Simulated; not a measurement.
# CaHBr: crystal structure

CaHBr, tetragonal, space group P4/nmm (No. 129), a = 3.834 Å and c = 9.066 Å. The picture shows the structure after relaxing cell and atoms with PBE.

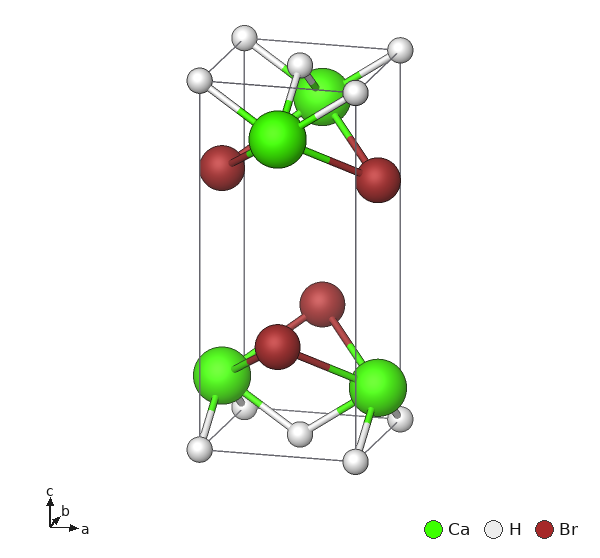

An atom on a face belongs half to this cell, one on an edge a quarter and one at a corner an eighth, since the neighbouring cells share it. That gives:

| element | place | drawn | share of each | atoms |
| --- | --- | --- | --- | --- |
| Ca | on a face | 4 | 1/2 | 2 |
| H | at a corner | 8 | 1/8 | 1 |
| H | on a face | 2 | 1/2 | 1 |
| Br | on a face | 4 | 1/2 | 2 |

So the cell holds 2 Ca, 2 H and 2 Br, which is two formula units of CaHBr.

Its volume is 133.28 Å³ and the atoms in it weigh 241.98 u, so the density is 241.98 × 1.6605 / 133.28 = 3.01 g/cm³.

Measured cost: 18 s on 4 threads of Intel Xeon Platinum 8488C (Sapphire Rapids), shared host (cell relaxation, PBE, CaHBr, 6 atoms, k-mesh 6×6×4, cutoff 420 eV).
